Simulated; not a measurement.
# ScSi (quartet): B2PLYP, RPA-PBE over vertical spin and charge gaps, def2-TZVPP, part 2 of 2

Gaussian basis; def2-TZVPP, all electrons in the functionals, frozen cores in the correlation of double hybrids and RPA. Earlier steps stand in the parts before.

### 7 RPA-PBE, charge 0, quartet

File in.yaml:

```yaml
crystal:
  periodic: [false, false, false]
  atoms:
    - {symbol: Sc, position_ang: [0.000000, 0.000000, 0.000000]}
    - {symbol: Si, position_ang: [0.000000, 0.000000, 2.494600]}
basis:
  gaussian: {orbitals: def2-TZVPP}
magnetization: {spin_polarized: true, initial_magnetization: 3}
hamiltonian: {xc: {name: PBE}}
correlation: {method: rpa, electrons: outside_noble_gas}
```

Started as:

```
dft run in.yaml --threads 2 --pin off --events-out ev --progress --plain --max-ram 16896MiB --backend cuda --devices 0, --max-vram 18GiB
```

Log:

```text
Functional definition: PBE
  name "PBE"
  cite "Perdew, Burke & Ernzerhof, Phys. Rev. Lett. 77, 3865 (1996) doi:10.1103/PhysRevLett.77.3865"
  parent pbe
  parameter kappa = 0.804
  parameter beta = 0.06672455060314922
  exchange = pbe_x(kappa = kappa, mu = beta*pi^2/3)
  correlation = pbe_c(beta = beta)
683 factors; integrals over basis functions are off by at most 8.4e-4 eV
mean field evaluation 1: about -28549.0139 eV, gradient 5.5e1 eV
mean field evaluation 2: about -28548.9971 eV, gradient 5.5e1 eV
mean field evaluation 4: about -28560.8759 eV, gradient 1.9e1 eV
mean field evaluation 8: about -28563.7781 eV, gradient 8.3e-1 eV
mean field evaluation 16: about -28563.7744 eV, gradient 5.9e-3 eV
mean field evaluation 32: about -28563.0069 eV, gradient 8.8e0 eV
mean field evaluation 64: about -28563.7744 eV, gradient 1.9e-6 eV
mean field evaluation 96: about -28563.7668 eV, gradient 1.4e-1 eV
mean field evaluation 128: about -28560.0507 eV, gradient 2.0e1 eV
mean field evaluation 160: about -28563.7739 eV, gradient 1.2e-1 eV
mean field evaluation 192: about -28562.6644 eV, gradient 9.0e-1 eV
mean field evaluation 224: about -28562.5224 eV, gradient 3.0e-1 eV
mean field -28563.77436020 eV, -1049.6993465156 hartree, gradient 9.4e-6 eV, S^2 3.769233; 10 other end points of the search recorded, 0 dependent functions left out
14 core orbitals not correlated: weight in the atoms' cores, before any rotation towards them, 0.999 or more for the frozen orbitals, at most 0.000 for the correlated occupied ones
reference -28532.24086902 eV, -1048.5405120890 hartree; 5, 2 occupied and 87, 90 virtual orbitals, 683 factors
Total energy: -28540.81725010 eV, -1048.8556882806 hartree
```

Wall time 15 s (1 × H100 (card shared with other runs) with 2 threads of AMD EPYC 7R13, shared host); peak host memory 0.89 GiB.

From the report: ⟨S²⟩ of the determinant 3.769 (pure quartet: 3.75).

### 8 RPA-PBE, charge 0, doublet

Edit in.yaml of step 7 so:

```diff
@@ -7,3 +7,3 @@
   gaussian: {orbitals: def2-TZVPP}
-magnetization: {spin_polarized: true, initial_magnetization: 3}
+magnetization: {spin_polarized: true, initial_magnetization: 1}
 hamiltonian: {xc: {name: PBE}}
```

Launched as before.

Log:

```text
Functional definition: PBE
  name "PBE"
  cite "Perdew, Burke & Ernzerhof, Phys. Rev. Lett. 77, 3865 (1996) doi:10.1103/PhysRevLett.77.3865"
  parent pbe
  parameter kappa = 0.804
  parameter beta = 0.06672455060314922
  exchange = pbe_x(kappa = kappa, mu = beta*pi^2/3)
  correlation = pbe_c(beta = beta)
683 factors; integrals over basis functions are off by at most 8.4e-4 eV
mean field evaluation 1: about -28551.6201 eV, gradient 5.0e1 eV
mean field evaluation 2: about -28551.6081 eV, gradient 5.0e1 eV
mean field evaluation 4: about -28533.6553 eV, gradient 4.4e1 eV
mean field evaluation 8: about -28563.6805 eV, gradient 9.0e-1 eV
mean field evaluation 16: about -28563.7005 eV, gradient 6.6e-6 eV
mean field evaluation 32: about -28551.6201 eV, gradient 5.0e1 eV
mean field evaluation 64: about -28563.2861 eV, gradient 2.6e-1 eV
mean field evaluation 96: about -28563.6765 eV, gradient 3.6e-1 eV
mean field evaluation 128: about -28563.6935 eV, gradient 1.6e-1 eV
mean field evaluation 160: about -28561.5590 eV, gradient 1.0e1 eV
mean field evaluation 192: about -28563.6789 eV, gradient 2.5e-1 eV
mean field evaluation 224: about -28563.7009 eV, gradient 1.2e-1 eV
mean field evaluation 256: about -28562.7705 eV, gradient 2.1e0 eV
mean field -28563.71033110 eV, -1049.6969934896 hartree, gradient 7.4e-6 eV, S^2 1.165318; 16 other end points of the search recorded, 0 dependent functions left out
14 core orbitals not correlated: weight in the atoms' cores, before any rotation towards them, 1.000 or more for the frozen orbitals, at most 0.000 for the correlated occupied ones
reference -28531.22843155 eV, -1048.5033056983 hartree; 4, 3 occupied and 88, 89 virtual orbitals, 683 factors
Total energy: -28540.65024310 eV, -1048.8495508865 hartree
```

Run time: 8 s. Hardware: 1 × H100 (card shared with other runs) with 2 threads of AMD EPYC 7R13, shared host; peak host memory 0.89 GiB.

From the report: ⟨S²⟩ of the determinant 1.165 (pure doublet: 0.75).

From charge 0, quartet: +16.1 kJ/mol.

### 9 RPA-PBE, charge 0, sextet

Edit in.yaml of step 8 so:

```diff
@@ -7,3 +7,3 @@
   gaussian: {orbitals: def2-TZVPP}
-magnetization: {spin_polarized: true, initial_magnetization: 1}
+magnetization: {spin_polarized: true, initial_magnetization: 5}
 hamiltonian: {xc: {name: PBE}}
```

Same command.

Log:

```text
Functional definition: PBE
  name "PBE"
  cite "Perdew, Burke & Ernzerhof, Phys. Rev. Lett. 77, 3865 (1996) doi:10.1103/PhysRevLett.77.3865"
  parent pbe
  parameter kappa = 0.804
  parameter beta = 0.06672455060314922
  exchange = pbe_x(kappa = kappa, mu = beta*pi^2/3)
  correlation = pbe_c(beta = beta)
683 factors; integrals over basis functions are off by at most 8.4e-4 eV
mean field evaluation 1: about -28542.8857 eV, gradient 6.3e1 eV
mean field evaluation 2: about -28542.8807 eV, gradient 6.3e1 eV
mean field evaluation 4: about -28558.8795 eV, gradient 2.5e1 eV
mean field evaluation 8: about -28563.1144 eV, gradient 9.5e-1 eV
mean field evaluation 16: about -28563.1161 eV, gradient 2.7e-4 eV
mean field evaluation 32: about -28563.0947 eV, gradient 1.3e0 eV
mean field evaluation 64: about -28561.9226 eV, gradient 2.5e-6 eV
mean field evaluation 96: about -28562.8867 eV, gradient 4.5e0 eV
mean field evaluation 128: about -28561.5455 eV, gradient 4.2e-1 eV
mean field evaluation 160: about -28563.1151 eV, gradient 5.0e-1 eV
mean field -28563.11614921 eV, -1049.6751577079 hartree, gradient 7.0e-6 eV, S^2 8.750566; 14 other end points of the search recorded, 0 dependent functions left out
14 core orbitals not correlated: weight in the atoms' cores, before any rotation towards them, 0.999 or more for the frozen orbitals, at most 0.001 for the correlated occupied ones
reference -28533.01906569 eV, -1048.5691102890 hartree; 6, 1 occupied and 86, 91 virtual orbitals, 683 factors
Total energy: -28539.94759907 eV, -1048.8237291947 hartree
```

It took 5.5 s on 1 × H100 (card shared with other runs) with 2 threads of AMD EPYC 7R13, shared host; peak host memory 0.9 GiB.

From the report: ⟨S²⟩ of the determinant 8.751 (pure sextet: 8.75).

From charge 0, quartet: +83.9 kJ/mol.

### 10 RPA-PBE, charge 1, triplet

Edit in.yaml of step 9 so:

```diff
@@ -7,3 +7,4 @@
   gaussian: {orbitals: def2-TZVPP}
-magnetization: {spin_polarized: true, initial_magnetization: 5}
+total_charge: 1
+magnetization: {spin_polarized: true, initial_magnetization: 2}
 hamiltonian: {xc: {name: PBE}}
```

Launched as before.

Log:

```text
Functional definition: PBE
  name "PBE"
  cite "Perdew, Burke & Ernzerhof, Phys. Rev. Lett. 77, 3865 (1996) doi:10.1103/PhysRevLett.77.3865"
  parent pbe
  parameter kappa = 0.804
  parameter beta = 0.06672455060314922
  exchange = pbe_x(kappa = kappa, mu = beta*pi^2/3)
  correlation = pbe_c(beta = beta)
683 factors; integrals over basis functions are off by at most 8.4e-4 eV
mean field evaluation 1: about -28552.8633 eV, gradient 3.0e1 eV
mean field evaluation 2: about -28552.8537 eV, gradient 3.0e1 eV
mean field evaluation 4: about -28527.0097 eV, gradient 6.2e1 eV
mean field evaluation 8: about -28557.5501 eV, gradient 5.8e-1 eV
mean field evaluation 16: about -28557.5501 eV, gradient 2.0e-3 eV
mean field evaluation 32: about -28556.6316 eV, gradient 2.3e-1 eV
mean field evaluation 64: about -28557.2730 eV, gradient 2.6e-6 eV
mean field evaluation 96: about -28557.2733 eV, gradient 2.8e-2 eV
mean field evaluation 128: about -28557.5473 eV, gradient 5.7e-1 eV
mean field evaluation 160: about -28557.3545 eV, gradient 3.0e0 eV
mean field evaluation 192: about -28556.8048 eV, gradient 2.3e0 eV
mean field evaluation 224: about -28556.4628 eV, gradient 1.8e-1 eV
mean field -28557.55007169 eV, -1049.4706081319 hartree, gradient 4.0e-6 eV, S^2 2.034107; 10 other end points of the search recorded, 0 dependent functions left out
14 core orbitals not correlated: weight in the atoms' cores, before any rotation towards them, 1.000 or more for the frozen orbitals, at most 0.000 for the correlated occupied ones
reference -28526.24327164 eV, -1048.3201044506 hartree; 4, 2 occupied and 88, 90 virtual orbitals, 683 factors
Total energy: -28534.22733485 eV, -1048.6135133618 hartree
```

Wall time 25 s (1 × H100 (card shared with other runs) with 2 threads of AMD EPYC 7R13, shared host); peak host memory 0.9 GiB.

From the report: ⟨S²⟩ of the determinant 2.034 (pure triplet: 2.00).

From charge 0, quartet: +635.8 kJ/mol.

### 11 RPA-PBE, charge 1, quintet

Edit in.yaml of step 10 so:

```diff
@@ -8,3 +8,3 @@
 total_charge: 1
-magnetization: {spin_polarized: true, initial_magnetization: 2}
+magnetization: {spin_polarized: true, initial_magnetization: 4}
 hamiltonian: {xc: {name: PBE}}
```

The command is unchanged.

Log:

```text
Functional definition: PBE
  name "PBE"
  cite "Perdew, Burke & Ernzerhof, Phys. Rev. Lett. 77, 3865 (1996) doi:10.1103/PhysRevLett.77.3865"
  parent pbe
  parameter kappa = 0.804
  parameter beta = 0.06672455060314922
  exchange = pbe_x(kappa = kappa, mu = beta*pi^2/3)
  correlation = pbe_c(beta = beta)
683 factors; integrals over basis functions are off by at most 8.4e-4 eV
mean field evaluation 1: about -28550.2116 eV, gradient 3.9e1 eV
mean field evaluation 2: about -28550.1989 eV, gradient 3.9e1 eV
mean field evaluation 4: about -28555.9632 eV, gradient 1.2e1 eV
mean field evaluation 8: about -28557.3104 eV, gradient 1.5e0 eV
mean field evaluation 16: about -28557.3256 eV, gradient 3.6e-3 eV
mean field evaluation 32: about -28556.6168 eV, gradient 1.5e-2 eV
mean field evaluation 64: about -28556.6169 eV, gradient 2.5e-6 eV
mean field evaluation 96: about -28557.3206 eV, gradient 2.5e-1 eV
mean field evaluation 128: about -28557.3237 eV, gradient 1.4e-1 eV
mean field evaluation 160: about -28557.3215 eV, gradient 2.6e-1 eV
mean field evaluation 192: about -28557.2573 eV, gradient 2.2e0 eV
mean field -28557.32564752 eV, -1049.4623606959 hartree, gradient 3.3e-6 eV, S^2 6.000667; 11 other end points of the search recorded, 0 dependent functions left out
14 core orbitals not correlated: weight in the atoms' cores, before any rotation towards them, 0.999 or more for the frozen orbitals, at most 0.000 for the correlated occupied ones
reference -28527.28293803 eV, -1048.3583114859 hartree; 5, 1 occupied and 87, 91 virtual orbitals, 683 factors
Total energy: -28533.98201973 eV, -1048.6044981974 hartree
```

It took 12 s on 1 × H100 (card shared with other runs) with 2 threads of AMD EPYC 7R13, shared host; peak host memory 0.89 GiB.

From the report: ⟨S²⟩ of the determinant 6.001 (pure quintet: 6.00).

From charge 0, quartet: +659.5 kJ/mol.

### 12 Against the wave-function levels

No level is safe as a reference over these points; UCCSD(T) serves as a yardstick only. It comes from earlier runs at the same points. Energies in kJ/mol, counted from charge 0, quartet; blanks weren't run or aren't comparable.

```
   level  quartet to doublet  quartet to sextet  ionisation to the triplet cation  ionisation to the quintet cation
UCCSD(T)                 1.5               57.0                             606.2                             612.1
  B2PLYP                 7.6               51.3                             618.1                             607.9
 RPA-PBE                16.1               83.9                             635.8                             659.5
```

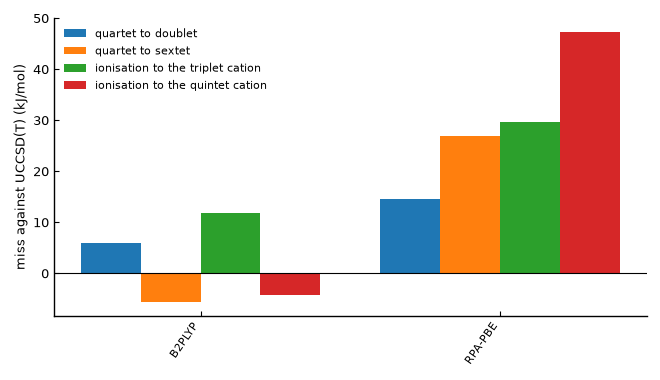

Misses of the gaps against UCCSD(T).

Largest miss and mean time a point (UCCSD(T) took 20 s a point; shared hosts):

| level | largest miss (kJ/mol) | where | time a point |
| --- | --- | --- | --- |
| B2PLYP | +11.9 | ionisation to the triplet cation | 12 s |
| RPA-PBE | +47.4 | ionisation to the quintet cation | 13 s |

### 13 Results

This closing draws on all 2 parts.

| quantity | value |
| --- | --- |
| quartet to doublet, UCCSD(T) | 1.5 kJ/mol |
| quartet to sextet, UCCSD(T) | 57.0 kJ/mol |
| ionisation to the triplet cation, UCCSD(T) | 606.2 kJ/mol |
| ionisation to the quintet cation, UCCSD(T) | 612.1 kJ/mol |
| largest miss, B2PLYP | +11.9 kJ/mol (ionisation to the triplet cation) |
| largest miss, RPA-PBE | +47.4 kJ/mol (ionisation to the quintet cation) |

**Reading.** Of the functionals, B2PLYP keep the smallest largest miss at the points compared (at most 11.9 kJ/mol) and RPA-PBE strays most (47.4 kJ/mol, at ionisation to the quintet cation). B2PLYP, RPA-PBE clearly break the spin symmetry at some points (⟨S²⟩ up to 1.39 above the pure value), so energy there is bought with a mixed spin. Functionals and the yardstick converge differently with the basis, so part of each miss in def2-TZVPP is the basis. The yardstick itself may be off where one determinant is a poor start.
